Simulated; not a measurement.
# Relaxation around Rh on the Ca site in CaZnF₄

Rh on the Ca site in CaZnF₄, a crystal with space group I4₁/a: charge state −1, in a supercell of 48 atoms whose total spin moment was set to 2 μB. The atoms were relaxed with PBEsol.

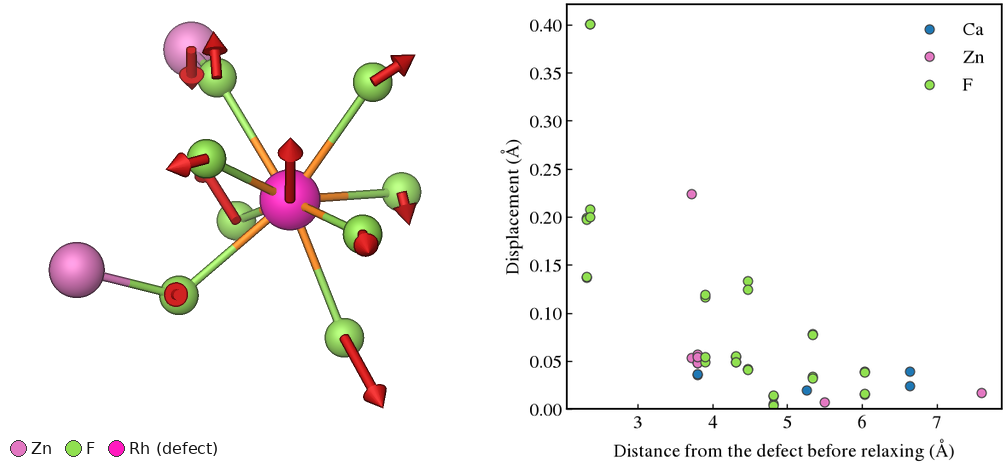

Left: the surroundings of the defect before relaxing, with arrows 4 times as long as the displacements. Right: how far each other atom moves.

The nearest neighbours of the Rh atom are eight F. Some of them move toward it and others away: F from 2.32–2.36 Å to 2.30–2.91 Å. Rh itself leaves the site's centre by 0.35 Å. The largest displacement of another atom is 0.40 Å; beyond 3.7 Å, half the shortest distance between a defect and its periodic image, no atom moves by more than 0.14 Å.

Measured cost: 2.7 min on 4 threads of Intel Xeon Platinum 8259CL at 2.50GHz (Skylake/Cascade Lake), shared host (relaxation of atoms, PBEsol, spin-polarised, Ca7Zn8RhF32, 48 atoms, charge -1, k-mesh 1×1×1, cutoff 700 eV).
